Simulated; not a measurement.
# MgH₂: crystal structure

MgH₂ in the tetragonal space group P4₂/nmc; a = 3.317 Å and c = 5.111 Å. Cell and atoms were relaxed with PBEsol.

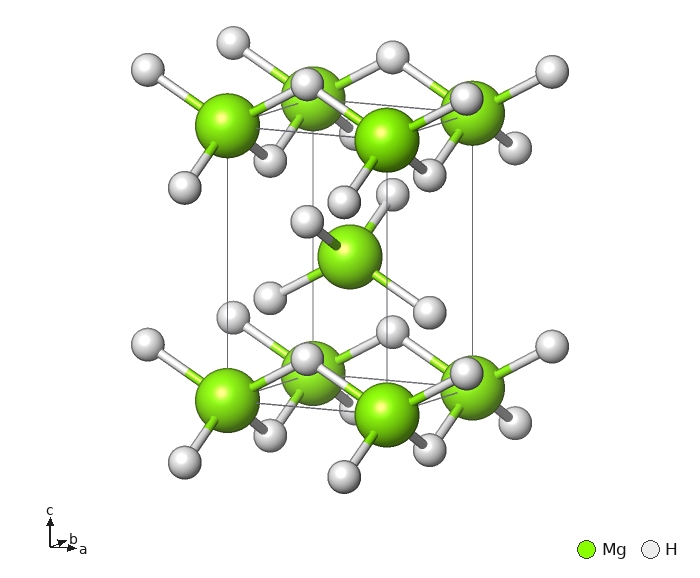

The frame is the conventional cell. Atoms beyond the cell are drawn where they complete the neighbours of those inside.

Each Mg has four H neighbours, 1.89 Å away. Each H is bound to two Mg. The bonds drawn link the atoms into layers; none run from one layer to the next.

The conventional cell holds 2 formula units in 56.2 Å³, which makes a density of 1.56 g/cm³. Whether MgH₂ takes this structure at room conditions isn't tested here.

The run (cell relaxation, PBEsol, MgH2, 6 atoms, k-mesh 10×10×8, cutoff 1142.9 eV) took 39 s on 4 threads of Arm Neoverse V2, shared host.
